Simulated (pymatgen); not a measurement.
# NaZnF₃ seen with X-rays and with neutrons

NaZnF₃, orthorhombic, space group Pnma (No. 62); a = 5.579 Å, b = 7.765 Å and c = 5.409 Å. Both patterns were computed from this one structure by kinematic theory, for X-rays of 0.4959 Å and neutrons of 1.225 Å (nuclear scattering alone). The axis d doesn’t depend on the wavelength, so lines of the same planes stand at the same place.

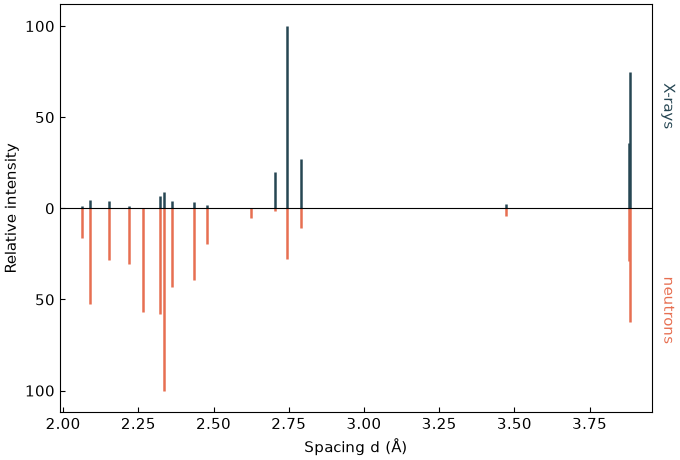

In the range that both cover, (121) (d = 2.746 Å) is the strongest line with X-rays and (031) (d = 2.335 Å) with neutrons. (031) goes from 9 % with X-rays to 100 % with neutrons. (121) goes from 100 % with X-rays to 28 % with neutrons. X-rays scatter from electrons, so Zn with 30 of them outweighs F with 9, and the atoms' scattering falls off towards small d. Neutrons scatter from nuclei, without such a fall-off, and with scattering lengths that have nothing to do with the number of electrons: 5.7 fm for Zn, 3.6 fm for Na and 5.7 fm for F. The X-ray pattern was computed with the atoms at rest, the neutron pattern with B factors of 0.6 to 0.8 Å². Both patterns are scaled to their strongest line in the range shown, and some weak lines are left out.

Run times and hardware (pymatgen, NaZnF3), all on 1 thread of Arm Neoverse V2, shared host:

| run | wall time |
| --- | --- |
| X-ray powder pattern | 1.2 s |
| neutron powder pattern | 1.3 s |
